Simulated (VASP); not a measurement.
# TiB₂: electron bands

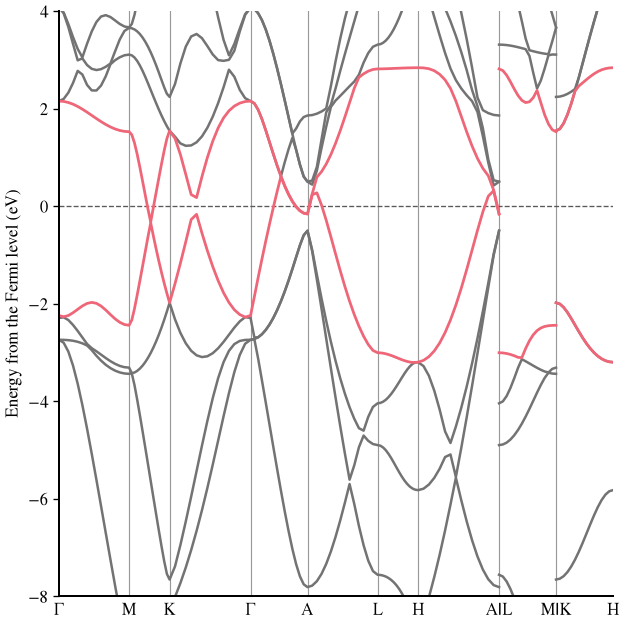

TiB₂ (space group P6/mmm, No. 191), a = 2.946 Å and c = 3.140 Å. The bands below were taken from an LDA calculation by VASP (11 × 11 × 9 k-points). Zero is the Fermi level.

There is no gap: two bands pass through the Fermi level on the path. The lowest of them runs from −3.20 eV between H and L (about 13 % of the way from H) to 0.61 eV between A and Γ (about 47 % of the way from A). Another, higher up, runs from −0.32 eV between K and M (about 47 % of the way from K) to 2.84 eV at H.

Measured cost: 16 s on 4 MPI ranks of Intel Xeon Platinum 8488C (Sapphire Rapids), shared host (VASP, SCF and bands, LDA, TiB2, 3 atoms, k-mesh 11×11×9, cutoff 420 eV).
